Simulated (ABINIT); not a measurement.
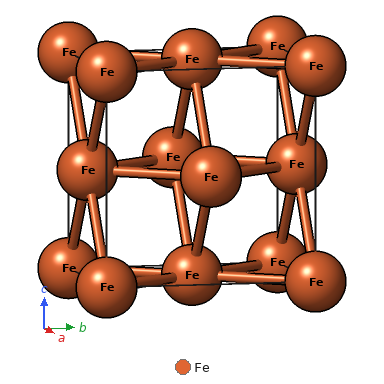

System: Fe, space group Fmmm (No. 69). The picture shows the conventional cell.

The given structure:
```yaml
crystal:
  lattice:
    - [0.00000, 1.94174, 1.96511]
    - [1.49844, 0.00000, 1.96511]
    - [1.49844, 1.94174, 0.00000]
  atoms:
    - { symbol: Fe, position: [0.00000, 0.00000, 0.00000] }
```

Method: plane-wave DFT, collinear spins; energies at scaled volumes of the given cell, shape and fractions fixed, counted from the fit's minimum, third-order Birch-Murnaghan fit (ABINIT 10.8.3). Level: PBEsol, collinear spin.

k mesh 13×13×13; occupations Fermi–Dirac; smearing width 0.05 eV; potentials JTH PAW PBE v2.0; wave cutoff 707.5 eV; program settings ecut fine grid 1306.15 eV.

What does the calculation give for the energy and pressure against volume? The volume takes the values 10.75, 10.98, 11.21, 11.44, 11.66, 11.89, 12.12 Å³/atom.

A third-order Birch–Murnaghan fit gives V0 = 10.81 Å³/atom, B0 = 224 GPa and B′ = 6.2. The energy rises from 0.28 meV/atom at volume 10.75 Å³/atom to 84.11 meV/atom at 12.12 Å³/atom. The pressure falls from 1.35 GPa at volume 10.75 Å³/atom to −18.07 GPa at 12.12 Å³/atom, and changes sign near 10.82 Å³/atom.

```json
{"volume (Å³/atom)": "10.75", "energy (meV/atom)": "0.28", "pressure (GPa)": "1.35"}
{"volume (Å³/atom)": "10.98", "energy (meV/atom)": "1.68", "pressure (GPa)": "-3.27"}
{"volume (Å³/atom)": "11.21", "energy (meV/atom)": "9.19", "pressure (GPa)": "-7.26"}
{"volume (Å³/atom)": "11.44", "energy (meV/atom)": "21.94", "pressure (GPa)": "-10.61"}
{"volume (Å³/atom)": "11.66", "energy (meV/atom)": "39.07", "pressure (GPa)": "-13.42"}
{"volume (Å³/atom)": "11.89", "energy (meV/atom)": "59.92", "pressure (GPa)": "-15.87"}
{"volume (Å³/atom)": "12.12", "energy (meV/atom)": "84.11", "pressure (GPa)": "-18.07"}
```

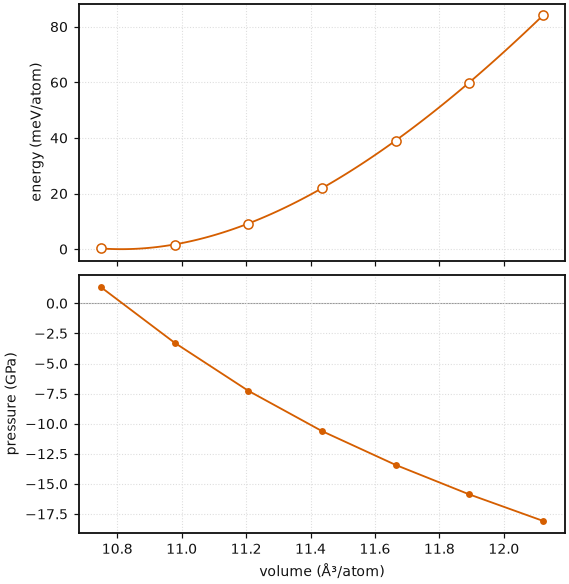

Caveats: pressures at fixed basis lie under the slope of the energies; shape and atomic fractions are frozen while scaling, which makes layered, chain and framework solids too stiff.

The PBEsol equation of state behind this took 7.7 min on 4 MPI ranks of AMD EPYC 7R43 (Zen 3). The command was `mpirun --bind-to none -np 4 abinit run.abi > log 2>&1`. The host was shared with other jobs, which can slow a run.
